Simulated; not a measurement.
# Single-point calculation, with input and output: AlP

System: AlP (2 atoms in the cell).
Method: DFT, LDA, all-electron LAPW, scalar-relativistic; levels at fixed fractional wave vectors of a strained or displaced cell, no spin polarisation.

The structure derives from an entry of the Crystallography Open Database. It belongs to a series of runs on one base structure; here: film at in-plane strain -0.005. Figures and captions count atoms from 1; the log counts them from 0 in places.

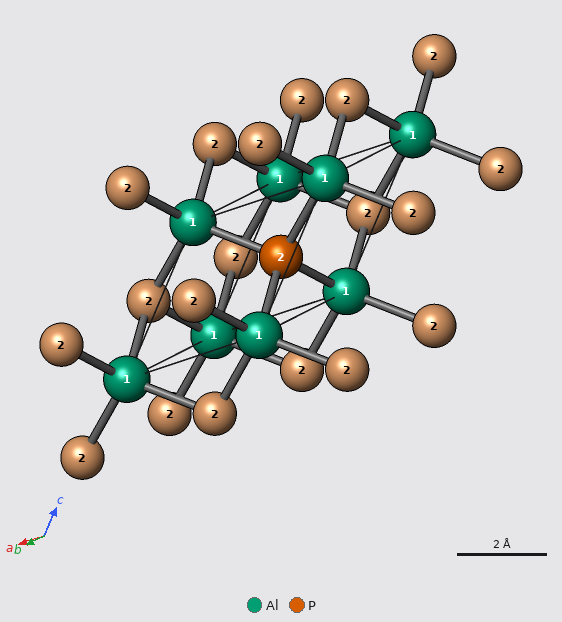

Figure 1. The input geometry (ball-and-stick view of the reduced cell, seen at an oblique angle; neighbours outside the cell are drawn fainter; atoms are numbered from 1 in the order of the input). Near neighbours in the crystal (not all of them lie inside the picture): Al has 4 P at 2.35 Å; P has 4 Al at 2.35 Å.

### Key numbers

```csv
quantity,value
outcome,converged
space group (tolerance 0.01 Å),I-4m2 (119)
electrons in bands (core shells apart),24
free energy,−15863.5065 eV
Fermi energy,6.342 eV
gap on the k-point mesh,1.38 eV
pressure,0.41 GPa
largest force (length of the vector),under 0.001 eV/Å
hardware,"1 thread of Arm Neoverse V1, 24 GiB of memory available, shared host"
wall time,13 s
peak memory,0.25 GiB
```

### Input file
```yaml
crystal:
  lattice:
    - [2.70334207251, 2.70334207251, 0.0]
    - [-2.70334207251, 2.70334207251, 0.0]
    - [0.0, 2.70334207251, 2.7309936971]
  atoms:
    - { symbol: Al, position: [0.0, 0.0, 0.0] }
    - { symbol: P, position: [0.75, 0.25, 0.5] }
kpoints:
  mp_grid: { grid: [8, 8, 8] }
scf:
  occupations: { method: fixed }
  convergence: { dr2_threshold: 1.0e-10 }
hamiltonian:
  xc: lda
  pseudopotentials: { kind: all_electron, lapw: { basis_error: 0.0005 } }
output:
  forces: true
  stress: true
  eigenstates:
    kpoints:
      - [0.0, 0.0, 0.0]
      - [-0.5, 0.5, 0.0]
      - [-0.5, -0.5, -0.5]
      - [0.0, 0.0, -0.5]
      - [0.0, -0.5, -0.5]
      - [0.0, 0.5, 0.0]
      - [-0.5, 0.0, 0.0]
      - [-0.5, 0.0, -0.5]
  eigenvalues: true
```

Run as:
```bash
dft run input.yaml --threads 1 --pin off --max-ram 3072MiB --backend cpu --events-out ev --progress --plain --runs-dir out
```

### Output
```
LAPW: plane waves up to 8.014 Å⁻¹, error target 5.0e-4 eV per atom; small_component_spin mean_spin; Al in spheres of 1.204 Å, 11 of its electrons in bands, Dirac shells []; P in spheres of 1.146 Å, 13 of its electrons in bands, Dirac shells [] (how accurate: hamiltonian.pseudopotentials.lapw.basis_error, Limitations)
Engine: dft, aarch64-unknown-linux-gnu
Pseudopotentials: kind: all_electron
Pseudopotential: Al, LAPW, valence charge 11, lapw/all_electron/scalar/gaussian/Al, Koelling and Harmon's equation, gaussian nucleus
Pseudopotential: P, LAPW, valence charge 13, lapw/all_electron/scalar/gaussian/P, Koelling and Harmon's equation, gaussian nucleus
Functional definition: SPW92
  exchange = slater_x
  correlation = pw_c
davidson cushion auto → on  (no smearing: the cushion is to keep the highest requested band from converging to the state above it; pin scf.eigensolver.cushion to override)
Crystal: 2 atoms, lattice volume = 39.917 Å³
Basis set: ecut = 244.7164338227583 eV, 331 PW (Γ), exchange–correlation at level 2
Bands: 16, of which v1, the nominal top of the filled ones, is band 12 counted from 1 (11 counted from 0)
Symmetry: 8 space group operations
Space group: I-4m2 (ITA 119), of the structure as read, at distance tolerance 3.4e-5 Å
k-points: 59 of 512 (time reversal used)
Non-local potential: Al, projectors of the file, none
Non-local potential: P, projectors of the file, none
Initial density: superposition of atomic densities (chi_scale 0.1, normalization cell, long waves kept (reshape's long-wave potential 0.00 eV rms))
Initial wavefunctions: plane waves of lowest kinetic energy (no species holds an atomic orbital)
Functional: x = slater, c = lda
iter 1 solved again at ethr=5.22e-3 eV; its pass at ethr=1.00e-1 eV (dr2=1.25e0 eV) is discarded
SCF iter   1: F=—  HF=-15863.924837 eV  |F-HF|=—  |Δ(HF+E_count)|=         —  Δρ=4.62e-2  dr2=1.25e0  ethr=5.22e-3  ⟨swp⟩=2.0  Hψ=6891  notcnv=0
preconditioner: auto → none  [insulator: Δε(μ)=2.165 eV  Ē_g=10.312 eV  n_scr=14 (ndim 8)  ℏωp=16.6 eV  f_vac=0.000  ε∞_Penn≈3.6]
iter 2 solved again at ethr=2.94e-4 eV; its pass at ethr=5.22e-3 eV (dr2=7.06e-2 eV) is discarded
SCF iter   2: F=—  HF=-15863.531744 eV  |F-HF|=—  |Δ(HF+E_count)|=   3.93e-1  Δρ=1.53e-2  dr2=7.03e-2  ethr=2.94e-4  ⟨swp⟩=2.0  Hψ=4953  notcnv=0
SCF iter   3: F=—  HF=-15863.509468 eV  |F-HF|=—  |Δ(HF+E_count)|=         —  Δρ=6.16e-3  dr2=1.23e-2  ethr=2.93e-4  ⟨swp⟩=2.0  Hψ=2655  notcnv=0
the basis was enlarged: its passes take 112.9 KiB over the memory plan, 1 of 1 planned eigensolver slots
SCF iter   4: F=—  HF=-15863.506543 eV  |F-HF|=—  |Δ(HF+E_count)|=   2.92e-3  Δρ=4.34e-4  dr2=3.98e-5  ethr=5.14e-5  ⟨swp⟩=2.1  Hψ=2663  notcnv=0
SCF iter   5: F=—  HF=-15863.506537 eV  |F-HF|=—  |Δ(HF+E_count)|=   5.79e-6  Δρ=5.32e-5  dr2=7.39e-7  ethr=1.66e-7  ⟨swp⟩=3.5  Hψ=3065  notcnv=0
SCF iter   6: F=—  HF=-15863.506537 eV  |F-HF|=—  |Δ(HF+E_count)|=   2.72e-7  Δρ=1.03e-5  dr2=2.34e-8  ethr=3.08e-9  ⟨swp⟩=3.0  Hψ=2891  notcnv=0
SCF iter   7: F=—  HF=-15863.506537 eV  |F-HF|=—  |Δ(HF+E_count)|=   1.34e-8  Δρ=9.78e-7  dr2=2.15e-10  ethr=9.77e-11  ⟨swp⟩=3.0  Hψ=2870  notcnv=0
SCF iter   8: F=-15863.506537 eV  HF=-15863.506537 eV  |F-HF|=5.46e-12  |Δ(HF+E_count)|=  2.91e-10  Δρ=4.24e-8  dr2=5.39e-13  ethr=1.84e-12 (applied; sched 1.00e-12)  ⟨swp⟩=3.0  Hψ=2806  notcnv=0
SCF 1 converged in 8 iterations: F = -15863.506537 eV  dr2 = 5.39e-13
```

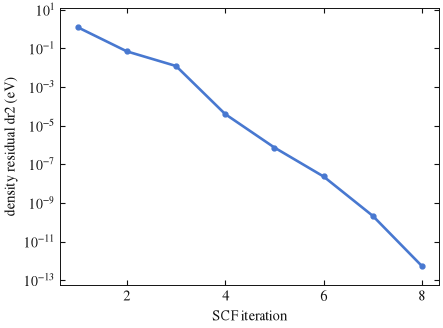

Figure 2. Convergence of the self-consistent field: density residual dr2 against the SCF iteration. The residual falls at every step.

```
NSCF: frozen V_eff on 8 k-points
SCF converged after 8 iterations
Free energy (F): -15863.506537 eV
Harris-Foulkes:  -15863.506537 eV  (|F-HF|=5.46e-12)
Internal energy: -15863.506537 eV  (E = F + TS)
E sigma→0 (E₀):  -15863.506537 eV
Fermi energy:    6.341781 eV
--- Per-component energies (eV) ---
  E_band       = -1504.955258
  E_kinetic    = 15895.337309
  E_xc         = -1083.118454
  E_electrostatic = -30675.725391  (all electrons and nuclei)
  E_smearing   = -0.000000  (= −TS)
  E_closure    = 0.000000  (closes the sum)
  E_atoms      = -15852.106493  (free atoms, spherical and without spin; not in F)
  Σ components = -15863.506537   (vs F -15863.506537, Δ=0.00e0)
  Basis errors (estimates in eV, not in F): energy 2.3e-4 per atom: plane waves 2.1e-4 (1.3e-4 summed), levels above the bands 0.0e0, relativity 2.3e-9, radial functions 2.0e-5, core shells 9.4e-14; eigenvalues (radial functions only) 8.2e-7; not estimated: angular momenta, meshes, grids; target (lapw.basis_error) 5.0e-4; muffin-tin radii Al 1.204 Å, P 1.146 Å
--- Forces (eV/Å), atoms counted from 1 ---
  atom   1  Al    -0.00000000     0.00000000     0.00000000
  atom   2  P      0.00000000    -0.00000000     0.00000000
  max |Σ_I F_I| component: 6.94e-18 eV/Å
--- Stress (GPa, compression-positive) ---
        0.627100      -0.000000       0.000000
       -0.000000       0.627100       0.000000
        0.000000       0.000000      -0.035646
  P = ⅓ Tr σ = 0.4062 GPa (4.062 kbar)
--- Band table (eV; the first three rows and the last of 59) ---
  k-point 0: bands = ["-159.5134", "-110.8466", "-110.8455", "-110.8455", "-95.2724", "-57.4724", "-57.4724", "-57.4699", "-5.2996", "6.2923", "6.3418", "6.3418", "9.5881", "10.8185", "10.8185", "10.8304"]
  k-point 1: bands = ["-159.5134", "-110.8466", "-110.8455", "-110.8455", "-95.2724", "-57.4725", "-57.4725", "-57.4700", "-5.0660", "5.1634", "5.8603", "5.8603", "10.2043", "10.6967", "11.6194", "11.6194"]
  k-point 2: bands = ["-159.5134", "-110.8466", "-110.8455", "-110.8455", "-95.2724", "-57.4725", "-57.4725", "-57.4701", "-4.4007", "3.3531", "5.0348", "5.0348", "9.0965", "10.3079", "13.3743", "13.3743"]
  k-point 58: bands = ["-159.5134", "-110.8466", "-110.8455", "-110.8455", "-95.2723", "-57.4728", "-57.4727", "-57.4701", "-2.8029", "1.3286", "3.0444", "3.4111", "10.4855", "12.1836", "12.2747", "12.5447"]
```
